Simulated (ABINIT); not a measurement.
# Projected density-of-states run, with input and output: CaOsW (part 1 of 2)

CaOsW (3 atoms in the cell), computed with Kohn-Sham DFT of a periodic cell, PBE, JTH PAW PBE v2.0, no spin polarisation (ABINIT 10.8.3).

The structure was made by swapping elements on the sites of another compound; it need not be a known phase.

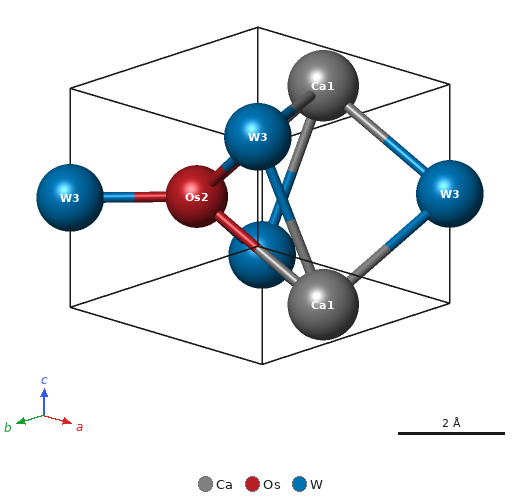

*The structure (ball-and-stick view of the cell of the calculation, seen at an oblique angle; atoms are numbered from 1 in the order of the input).*

Near neighbours in the crystal (not all of them lie inside the picture): Ca has 6 Os at 3.44 Å and 6 W at 3.44 Å; Os has 6 Ca at 3.44 Å and 3 W at 2.40 Å; W has 6 Ca at 3.44 Å and 3 Os at 2.40 Å.

**The input**
```
# Datasets: ground state, then fixed potential
ndtset 2

# Pseudopotentials
pp_dirpath "./"
pseudos "Ca.GGA_PBE-JTH.xml, Os.GGA_PBE-JTH.xml, W.GGA_PBE-JTH.xml"

# Structure
acell 7.8631434504 7.8631434792 9.3263866401
rprim
     1.0000000000     0.0000000000     0.0000000000
    -0.5000000006     0.8660254035     0.0000000000
     0.0000000000     0.0000000000     1.0000000000
ntypat 3
znucl 20 76 74
natom 3
typat 1 2 3
xcart
     3.9315717582     2.2698939786     0.0000000000
    -0.0000000519     4.5397880253     4.6631933200
     0.0000000000     0.0000000000     4.6631933200
chkprim 0
chksymtnons 0
tolsym 1.0e-6

# Plane-wave basis
ecut 17.0
pawecutdg 34.0

# Exchange and correlation
ixc 11

# Bands and occupations
occopt 3
tsmear 0.00183747

# SCF cycle
nstep 100

# Output
iomode 3
prtwf 0
prteig 0
prtebands 0
enunit 2
prtden1 1
prtvha1 1
prtvclmb1 1
prtpot1 1

# Dataset 1
kptopt1 1
ngkpt1 8 8 6
nshiftk1 1
shiftk1 0.0 0.0 0.0
nband1 20
tolvrs1 1.0e-9

# Dataset 2: density of states
iscf2 -3
getden2 1
nband2 22
nbdbuf2 2
tolwfr2 1.0e-10
kptopt2 1
ngkpt2 11 11 8
nshiftk2 1
shiftk2 0.0 0.0 0.0
prtdos2 3
dosdeltae2 0.02 eV
natsph 3
iatsph 1 2 3
```

Run on 1 thread of Arm Neoverse V1, 24 GiB of memory available, shared host.

Command:
```bash
abinit run.abi > log 2>&1
```

**Log**
```
.Version 10.8.3 of ABINIT
 DATASET    1 : space group P-6 m 2 (#187); Bravais hP (primitive hexag.)
================================================================================
 Values of the parameters that define the memory need for DATASET  1.
     intxc =       0    ionmov =       0      iscf =      17    lmnmax =      18
     lnmax =       6     mgfft =      36  mpssoang =       3    mqgrid =    3001
     natom =       3  nloc_mem =       2    nspden =       1   nspinor =       1
    nsppol =       1      nsym =      12    n1xccc =       1    ntypat =       3
    occopt =       3   xclevel =       2
       mpw =        1697          nfft =       32400          nkpt =          40
 PAW method is used; the additional fine FFT grid is defined by:
   mgfftf=        50    nfftf =    101250
================================================================================
================================================================================

 DATASET    2 : space group P-6 m 2 (#187); Bravais hP (primitive hexag.)
================================================================================
 Values of the parameters that define the memory need for DATASET  2.
     intxc =       0    ionmov =       0      iscf =      -3    lmnmax =      18
     lnmax =       6     mgfft =      36  mpssoang =       3    mqgrid =    3001
     natom =       3  nloc_mem =       2    nspden =       1   nspinor =       1
    nsppol =       1      nsym =      12    n1xccc =       1    ntypat =       3
    occopt =       3   xclevel =       2
       mpw =        1685          nfft =       32400          nkpt =          80
 PAW method is used; the additional fine FFT grid is defined by:
   mgfftf=        50    nfftf =    101250
================================================================================
================================================================================

--------------------------------------------------------------------------------
------------- Echo of variables that govern the present computation ------------
--------------------------------------------------------------------------------
 -outvars: echo values of preprocessed input variables --------
            acell      7.8631434504E+00  7.8631434792E+00  9.3263866401E+00 Bohr
              amu      4.00780000E+01  1.90200000E+02  1.83850000E+02
          chkprim           0
      chksymtnons           0
        dosdeltae1     0.00000000E+00 Hartree
        dosdeltae2     7.34986444E-04 Hartree
             ecut      1.70000000E+01 Hartree
           enunit           2
           getden1          0
           getden2          1
           iatsph2       1    2    3
             iscf1         17
             iscf2         -3
                       outvar_i_n : Printing only first  50 k-points.
              ixc          11
           jdtset        1    2
                       outvar_i_n : Printing only first  50 k-points.
         kptrlatt1       8    0    0      0    8    0      0    0    6
         kptrlatt2      11    0    0      0   11    0      0    0    8
          kptrlen1     5.59583198E+01
          kptrlen2     7.46110931E+01
            natom           3
           natsph2       3
            nband1         20
            nband2         22
           nbdbuf1          0
           nbdbuf2          2
           ndtset           2
            ngfft          30      30      36
          ngfftdg          45      45      50
             nkpt1         40
             nkpt2         80
            nstep         100
             nsym          12
           ntypat           3
                       prtocc : prtvol=0, do not print more k-points.
           occopt           3
        pawecutdg      3.40000000E+01 Hartree
         pawxcdev           0
           prtdos1          0
           prtdos2          3
        prtebands           0
           prteig           0
           prtpot1          1
           prtpot2          0
         prtvclmb1          1
         prtvclmb2          0
           prtvha1          1
           prtvha2          0
            prtwf           0
            rprim      1.0000000000E+00  0.0000000000E+00  0.0000000000E+00
                      -5.0000000060E-01  8.6602540350E-01  0.0000000000E+00
                       0.0000000000E+00  0.0000000000E+00  1.0000000000E+00
          spgroup         187
           tolsym      1.00000000E-06
           tolvrs1     1.00000000E-09
           tolvrs2     0.00000000E+00
           tolwfr1     0.00000000E+00
           tolwfr2     1.00000000E-10
           tsmear      1.83747000E-03 Hartree
            typat      1  2  3
           useylm           1
                       outvars : Printing only first  50 k-points.
           xangst      2.0804981552E+00  1.2011761759E+00  0.0000000000E+00
                      -6.7444990866E-09  2.4023523518E+00  2.4676556333E+00
                       9.2392680044E-16 -2.6671469290E-16  2.4676556333E+00
            xcart      3.9315717188E+00  2.2698940015E+00  0.0000000000E+00
                      -1.2745256130E-08  4.5397880029E+00  4.6631933201E+00
                       1.7459686132E-15 -5.0401772335E-16  4.6631933201E+00
             xred      6.6666666667E-01  3.3333333333E-01  0.0000000000E+00
                       3.3333333333E-01  6.6666666667E-01  5.0000000000E-01
                       1.8503717422E-16 -7.4014869273E-17  5.0000000000E-01
            znucl       20.00000   76.00000   74.00000

================================================================================

 chkinp: Checking input parameters for consistency, jdtset=   1.

 chkinp: Checking input parameters for consistency, jdtset=   2.

================================================================================
== DATASET  1 ==================================================================

--- !DatasetInfo
iteration_state: {dtset: 1, }
dimensions: {natom: 3, nkpt: 40, mband: 20, nsppol: 1, nspinor: 1, nspden: 1, mpw: 1697, }
cutoff_energies: {ecut:  17.0, pawecutdg:  34.0, }
electrons: {nelect:   3.20000000E+01, charge:   0.00000000E+00, occopt:   3.00000000E+00, tsmear:   1.83747000E-03, }
meta: {optdriver: 0, ionmov: 0, optcell: 0, iscf: 17, paral_kgb: 0, }
...

 Exchange-correlation functional for the present dataset will be:
  GGA: Perdew-Burke-Ernzerhof functional - ixc=11
  J.P.Perdew, K.Burke, M.Ernzerhof, PRL 77, 3865 (1996)

 Real(R)+Recip(G) space primitive vectors, cartesian coordinates (Bohr,Bohr^-1):
 R(1)=  7.8631435  0.0000000  0.0000000  G(1)=  0.1271756  0.0734249  0.0000000
 R(2)= -3.9315717  6.8096820  0.0000000  G(2)=  0.0000000  0.1468497  0.0000000
 R(3)=  0.0000000  0.0000000  9.3263866  G(3)=  0.0000000  0.0000000  0.1072227
 Unit cell volume ucvol=  4.9938610E+02 bohr^3
 Angles (23,13,12)=  9.00000000E+01  9.00000000E+01  1.20000000E+02 degrees

 Coarse grid specifications (used for wave-functions):

 getcut: wavevector=  0.0000  0.0000  0.0000  ngfft=  30  30  36
         ecut(hartree)=     17.000   => boxcut(ratio)=   2.05711

 Fine grid specifications (used for densities):

 getcut: wavevector=  0.0000  0.0000  0.0000  ngfft=  45  45  50
         ecut(hartree)=     34.000   => boxcut(ratio)=   2.04245

--- Pseudopotential description ------------------------------------------------
- pspini: atom type   1  psp file is ./Ca.GGA_PBE-JTH.xml
 Pseudopotential format is: paw10
 basis_size (lnmax)=  6 (lmn_size= 18), orbitals=   0   0   1   1   2   2
 Spheres core radius: rc_sph= 1.91415326
 Shapefunction is SIN type: shapef(r)=[sin(pi*r/rshp)/(pi*r/rshp)]**2
 Radius for shape functions =  1.70813664
 Compensation charge density is not taken into account in XC energy/potential

- pspini: atom type   2  psp file is ./Os.GGA_PBE-JTH.xml
 Pseudopotential format is: paw10
 basis_size (lnmax)=  6 (lmn_size= 18), orbitals=   0   0   1   1   2   2
 Spheres core radius: rc_sph= 2.51433382
 Shapefunction is SIN type: shapef(r)=[sin(pi*r/rshp)/(pi*r/rshp)]**2
 Radius for shape functions =  2.20742193
 Compensation charge density is not taken into account in XC energy/potential

- pspini: atom type   3  psp file is ./W.GGA_PBE-JTH.xml
 Pseudopotential format is: paw10
 basis_size (lnmax)=  6 (lmn_size= 18), orbitals=   0   0   1   1   2   2
 Spheres core radius: rc_sph= 2.41188978
 Shapefunction is BESSEL type: shapef(r,l)=aa(1,l)*jl(q(1,l)*r)+aa(2,l)*jl(q(2,l)*r)
 Radius for shape functions =  2.10354610
 Compensation charge density is not taken into account in XC energy/potential

   3.06921265E+03                                ecore*ucvol(ha*bohr**3)
--------------------------------------------------------------------------------

================================================================================

--- !BeginCycle
iteration_state: {dtset: 1, }
solver: {iscf: 17, nstep: 100, nline: 4, wfoptalg: 10, }
tolerances: {tolvrs: 1.00E-09, }
...

     iter   Etot(hartree)      deltaE(h)  residm     nres2
 ETOT  1  -120.28028206784    -1.203E+02 2.537E+00 1.339E+01
 ETOT  2  -121.88040619340    -1.600E+00 6.041E-02 2.637E+01
 ETOT  3  -121.77523968975     1.052E-01 1.649E-02 2.509E+00
 ETOT  4  -121.76941451807     5.825E-03 5.940E-03 2.895E-01
 ETOT  5  -121.76836657768     1.048E-03 1.190E-03 9.436E-02
 ETOT  6  -121.76815489275     2.117E-04 9.772E-04 2.604E-03
 ETOT  7  -121.76816406376    -9.171E-06 4.795E-04 3.108E-04
 ETOT  8  -121.76816379420     2.696E-07 6.454E-04 1.195E-05
 ETOT  9  -121.76816386591    -7.171E-08 5.065E-04 1.959E-06
 ETOT 10  -121.76816386728    -1.372E-09 6.045E-04 1.022E-07
 ETOT 11  -121.76816386786    -5.796E-10 4.079E-04 1.255E-08
 ETOT 12  -121.76816386787    -8.754E-12 4.249E-04 1.444E-09
 ETOT 13  -121.76816386787    -1.947E-12 2.642E-04 3.557E-11

 At SCF step   13       nres2   =  3.56E-11 < tolvrs=  1.00E-09 =>converged.

 Cartesian components of stress tensor (hartree/bohr^3)
  sigma(1 1)= -7.98410651E-06  sigma(3 2)=  0.00000000E+00
  sigma(2 2)= -7.98418853E-06  sigma(3 1)=  0.00000000E+00
  sigma(3 3)=  5.01008041E-05  sigma(2 1)=  3.45291017E-11

--- !ResultsGS
iteration_state: {dtset: 1, }
comment   : Summary of ground state results
lattice_vectors:
- [  7.8631435,   0.0000000,   0.0000000, ]
- [ -3.9315717,   6.8096820,   0.0000000, ]
- [  0.0000000,   0.0000000,   9.3263866, ]
lattice_lengths: [   7.86314,    7.86314,    9.32639, ]
lattice_angles: [ 90.000,  90.000, 120.000, ] # degrees, (23, 13, 12)
lattice_volume:   4.9938610E+02
convergence: {deltae: -1.947E-12, res2:  3.557E-11, residm:  2.642E-04, diffor: null, }
etotal    :  -1.21768164E+02
entropy   :   0.00000000E+00
fermie    :   1.74289322E-01
cartesian_stress_tensor: # hartree/bohr^3
- [ -7.98410651E-06,   3.45291017E-11,   0.00000000E+00, ]
- [  3.45291017E-11,  -7.98418853E-06,   0.00000000E+00, ]
- [  0.00000000E+00,   0.00000000E+00,   5.01008041E-05, ]
pressure_GPa:  -3.3474E-01
xred      :
- [  6.6667E-01,   3.3333E-01,   0.0000E+00, Ca]
- [  3.3333E-01,   6.6667E-01,   5.0000E-01, Os]
- [  1.8504E-16,  -7.4015E-17,   5.0000E-01,  W]
cartesian_forces: # hartree/bohr
- [ -2.92214423E-27,  -1.68710076E-27,  -0.00000000E+00, ]
- [  7.15925336E-26,   4.13339686E-26,  -0.00000000E+00, ]
- [ -6.86703893E-26,  -3.96468678E-26,  -0.00000000E+00, ]
force_length_stats: {min:   3.37420151E-27, max:   8.26679371E-26, mean:   5.51119580E-26, }
...

 Integrated electronic density in atomic spheres:
 ------------------------------------------------
 Atom  Sphere_radius  Integrated_density
    1        1.91415          7.39743692
    2        2.51433          6.65674900
    3        2.41189         11.79492218
```

Run time: the ABINIT run behind this (3 atoms in its input) took 4.8 min (wall time) on one thread of Arm Neoverse V1. The machine was shared, so the time is rough.
